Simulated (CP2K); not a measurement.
**C2H5N (N-methylmethanimine): B3LYP/6-31G(d) (spherical functions)**

Aim: the energy change on altering one bond length of C2H5N (N-methylmethanimine) at B3LYP/6-31G* (spherical functions), from 2 runs. 

The results are computed with CP2K 2026.2.

**What was measured.**

NIST CCCBDB quotes, for the gas: dipole moment 1.53 D.

How close the calculation comes is told below.

## (1) The system as given

C2H5N: 8 atoms, total charge 0, spin state singlet. As SMILES, `C=NC`. The coordinates come from a PBE0-D4/def2-TZVP relaxation.

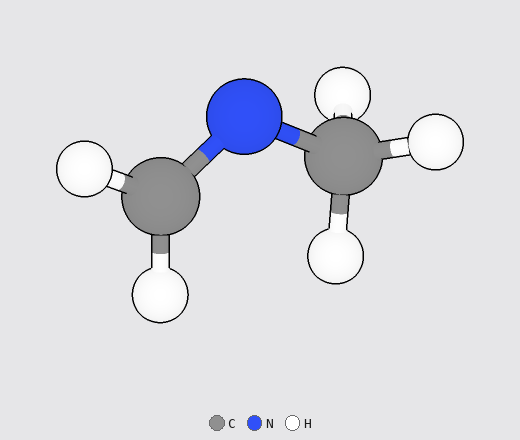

The structure, seen from a chosen angle (carbon grey, nitrogen blue, hydrogen white).

## (2) The energy at B3LYP/6-31G(d) (spherical functions)

File calc.inp:

```
&FORCE_EVAL
 METHOD Quickstep
 &DFT
  BASIS_SET_FILE_NAME ./6_31gs.basis
  POTENTIAL_FILE_NAME POTENTIAL
  CHARGE 0
  MULTIPLICITY 1
  &QS
   METHOD GAPW
   EPS_DEFAULT 1.0E-10
  &END
  &MGRID
   CUTOFF 280
   REL_CUTOFF 50
   NGRIDS 4
  &END
  &POISSON
   PERIODIC NONE
   POISSON_SOLVER WAVELET
  &END
  &SCF
   SCF_GUESS ATOMIC
   EPS_SCF 1.0E-07
   MAX_SCF 100
   ADDED_MOS 3
   &DIAGONALIZATION
    ALGORITHM STANDARD
   &END
   &MIXING
    METHOD DIRECT_P_MIXING
    ALPHA 0.4
   &END
  &END
  &XC
   &XC_FUNCTIONAL
    &HYB_GGA_XC_B3LYP
    &END
   &END
   &HF
    FRACTION 0.2
    &SCREENING
     EPS_SCHWARZ 1.0E-10
     SCREEN_ON_INITIAL_P F
    &END
    &INTERACTION_POTENTIAL
     POTENTIAL_TYPE COULOMB
    &END
    &MEMORY
     MAX_MEMORY 1050
    &END
   &END
  &END
  &PRINT
   &MOMENTS
    PERIODIC F
    REFERENCE COM
    MAX_MOMENT 1
   &END
   &MO ON
    ENERGIES T
    OCCUPATION_NUMBERS T
    NDIGITS 6
    &EACH
     QS_SCF 0
    &END
    ADD_LAST NUMERIC
   &END
   &LOWDIN ON
   &END
   &HIRSHFELD OFF
   &END
  &END
 &END
 &SUBSYS
  &CELL
   ABC [angstrom] 13 13 13
   PERIODIC NONE
  &END
  &COORD
   UNIT bohr
   C     -1.3422725     1.4146490    -1.4915608
   N      0.8428179     0.5922402    -1.0552231
   C      1.1786222    -1.0658055     1.0735534
   H     -2.9955939     0.9301232    -0.3286234
   H     -1.6489750     2.6716948    -3.0932927
   H     -0.5723980    -1.4346801     2.1310442
   H      1.9581342    -2.8612343     0.4119603
   H      2.5796651    -0.2467982     2.3521421
  &END
  &TOPOLOGY
   &CENTER_COORDINATES
   &END
  &END
  &KIND C
   BASIS_SET 6-31Gs
   POTENTIAL ALL
   LEBEDEV_GRID 194
   RADIAL_GRID 100
  &END
  &KIND N
   BASIS_SET 6-31Gs
   POTENTIAL ALL
   LEBEDEV_GRID 194
   RADIAL_GRID 100
  &END
  &KIND H
   BASIS_SET 6-31Gs
   POTENTIAL ALL
   LEBEDEV_GRID 194
   RADIAL_GRID 100
  &END
 &END
&END

&GLOBAL
 PROJECT calc
 RUN_TYPE ENERGY
 PRINT_LEVEL MEDIUM
&END
```

Run with:

```
$ OMP_NUM_THREADS=1 cp2k.psmp -i calc.inp -o calc.out
```

The program printed, cut to the lines that bear on the results:

```text
CP2K| version string:                                       CP2K version 2026.2
[...]
 GLOBAL| Method name                                                        CP2K
[...]
 GLOBAL| Run type                                                         ENERGY
[...]
 DFT| Spin restricted Kohn-Sham (RKS) calculation                            RKS
 DFT| Multiplicity                                                             1
[...]
 DFT| Charge                                                                   0
[...]
 FUNCTIONAL| HYB_GGA_XC_B3LYP:
[...]
 QS| Method:                                                                GAPW
[...]
 QS| Density cutoff [a.u.]:                                                140.0
[...]
 QS| Relative density cutoff [a.u.]:                                        25.0
[...]
                             - Atoms:                                          8
[...]
                             - Spherical basis functions:                     52
[...]
 Number of electrons:                                                         24
[...]
     1 P_Mix/Diag. 0.40E+00    4.3     0.51427486      -134.4349059002 -1.34E+02
[...]
    15 DIIS/Diag.  0.18E-06    2.8     0.00000007      -133.9383312035  0.00E+00
  *** SCF run converged in    15 steps ***
[...]
  Overlap energy of the core charge distribution:               0.00000669349973
  Self energy of the core charge distribution:               -113.07743977563398
  Core Hamiltonian energy:                                    -19.40256281276123
  Hartree energy:                                              42.90351074274857
  Exchange-correlation energy:                                 -6.66391169713540
  Hartree-Fock Exchange energy:                                -3.74493681614598
[...]
                     Mulliken Population Analysis
 #  Atom  Element  Kind  Atomic population                           Net charge
       1     C        1          6.144679                             -0.144679
       2     N        2          7.246504                             -0.246504
       3     C        1          6.326180                             -0.326180
       4     H        3          0.883906                              0.116094
       5     H        3          0.853239                              0.146761
       6     H        3          0.875539                              0.124461
       7     H        3          0.834937                              0.165063
       8     H        3          0.835016                              0.164984
 # Total charge                             24.000000                 -0.000000
[...]
  Dipole moment [Debye]
    X= -0.1092239E+01 Y= -0.3493077E+00 Z=  0.8024707E+00  Total=      1.3996293
 ENERGY| Total FORCE_EVAL ( QS ) energy [hartree]           -133.938331203481766
[...]
```

Run time: 44 s. Hardware: 1 thread of Arm Neoverse V1, shared host; peak memory 0.96 GiB.

## (3) The distorted shape, same level

File gas.inp:

```
&FORCE_EVAL
  METHOD QUICKSTEP
  &DFT
    BASIS_SET_FILE_NAME ./6_31gs.basis
    POTENTIAL_FILE_NAME POTENTIAL
    CHARGE 0
    MULTIPLICITY 1
    &QS
      METHOD GAPW
      EPS_DEFAULT 1.0E-10
    &END
    &MGRID
      CUTOFF 280
      REL_CUTOFF 50
      NGRIDS 4
    &END
    &POISSON
      PERIODIC NONE
      POISSON_SOLVER WAVELET
    &END
    &SCF
      SCF_GUESS ATOMIC
      EPS_SCF 1.0E-07
      MAX_SCF 80
      ADDED_MOS 3
      &DIAGONALIZATION
        ALGORITHM STANDARD
      &END
      &MIXING
        METHOD DIRECT_P_MIXING
        ALPHA 0.4
      &END
    &END
    # functional
    &XC
      &XC_FUNCTIONAL
        &HYB_GGA_XC_B3LYP
        &END
      &END
      &HF
        FRACTION 0.2
        &SCREENING
          EPS_SCHWARZ 1.0E-10
          SCREEN_ON_INITIAL_P F
        &END
        &INTERACTION_POTENTIAL
          POTENTIAL_TYPE COULOMB
        &END
        &MEMORY
          MAX_MEMORY 1050
        &END
      &END
    &END
    &PRINT
      &MOMENTS
        PERIODIC F
        REFERENCE COM
        MAX_MOMENT 1
      &END
      &MO ON
        ENERGIES T
        OCCUPATION_NUMBERS T
        NDIGITS 6
        &EACH
          QS_SCF 0
        &END
        ADD_LAST NUMERIC
      &END
      &LOWDIN ON
      &END
      &HIRSHFELD OFF
      &END
    &END
  &END
  # structure
  &SUBSYS
    # box in angstrom
    &CELL
      ABC [angstrom] 13.1 13.1 13.1
      PERIODIC NONE
    &END
    &COORD
      C     -0.579027     0.787071    -0.881637
      N      0.577273     0.351871    -0.650737
      C      0.754973    -0.525529     0.475763
      H     -1.585200     0.492200    -0.173900
      H     -0.741327     1.452271    -1.729237
      H     -0.171627    -0.720729     1.035363
      H      1.167473    -1.475629     0.125663
      H      1.496373    -0.092129     1.152363
    &END
    &TOPOLOGY
      &CENTER_COORDINATES
      &END
    &END
    &KIND C
      BASIS_SET 6-31Gs
      POTENTIAL ALL
      LEBEDEV_GRID 194
      RADIAL_GRID 100
    &END
    &KIND N
      BASIS_SET 6-31Gs
      POTENTIAL ALL
      LEBEDEV_GRID 194
      RADIAL_GRID 100
    &END
    &KIND H
      BASIS_SET 6-31Gs
      POTENTIAL ALL
      LEBEDEV_GRID 194
      RADIAL_GRID 100
    &END
  &END
&END
&GLOBAL
  PROJECT_NAME gas
  RUN_TYPE ENERGY
  PRINT_LEVEL MEDIUM
&END
```

Run with:

```
$ OMP_NUM_THREADS=1 cp2k.psmp -i gas.inp -o gas.out
```

The program printed, cut to the lines that bear on the results:

```text
CP2K| version string:                                       CP2K version 2026.2
[...]
 GLOBAL| Method name                                                        CP2K
[...]
 GLOBAL| Run type                                                         ENERGY
[...]
 DFT| Spin restricted Kohn-Sham (RKS) calculation                            RKS
 DFT| Multiplicity                                                             1
[...]
 DFT| Charge                                                                   0
[...]
 FUNCTIONAL| HYB_GGA_XC_B3LYP:
[...]
 QS| Method:                                                                GAPW
[...]
 QS| Density cutoff [a.u.]:                                                140.0
[...]
 QS| Relative density cutoff [a.u.]:                                        25.0
[...]
                             - Atoms:                                          8
[...]
                             - Spherical basis functions:                     52
[...]
 Number of electrons:                                                         24
[...]
     1 P_Mix/Diag. 0.40E+00    4.3     0.48089106      -134.3724380975 -1.34E+02
[...]
    14 DIIS/Diag.  0.24E-06    2.8     0.00000010      -133.9273656686 -1.59E-12
  *** SCF run converged in    14 steps ***
[...]
  Overlap energy of the core charge distribution:               0.00000602268094
  Self energy of the core charge distribution:               -113.07743977563398
  Core Hamiltonian energy:                                    -19.54481599738153
  Hartree energy:                                              43.01997332586625
  Exchange-correlation energy:                                 -6.62405111935930
  Hartree-Fock Exchange energy:                                -3.73286585007417
[...]
  Dipole moment [Debye]
    X= -0.8919565E+00 Y= -0.3272826E+00 Z=  0.7109830E+00  Total=      1.1866748
 ENERGY| Total FORCE_EVAL ( QS ) energy [hartree]           -133.927365668568115
[...]
```

Run time: 42 s. Hardware: 1 thread of Arm Neoverse V1, shared host; peak memory 0.97 GiB.

## (4) Results

Level: B3LYP/6-31G* (spherical functions).

```
                                                         quantity          value
                                        first shape: total energy  -133.93833 Eh
                                       first shape: dipole moment         1.40 D
                                         first shape: HOMO energy       -6.81 eV
                                         first shape: LUMO energy        0.02 eV
                                       first shape: HOMO–LUMO gap        6.83 eV
                                    distorted shape: total energy  -133.92737 Eh
                                   distorted shape: dipole moment         1.19 D
                                     distorted shape: HOMO energy       -6.91 eV
                                     distorted shape: LUMO energy       -0.01 eV
                                   distorted shape: HOMO–LUMO gap        6.89 eV
energy change with the C1–H4 bond stretched from 1.100 to 1.265 Å       0.298 eV
```

What this shows: With the C1–H4 bond stretched from 1.100 to 1.265 Å the energy rises by 0.30 eV (28.8 kJ/mol). The first shape isn't relaxed at this level, so the change isn't measured from a minimum. Experiment gives 1.53 D for the dipole moment (NIST CCCBDB), so the computed value is 0.13 D (9 %) too low.
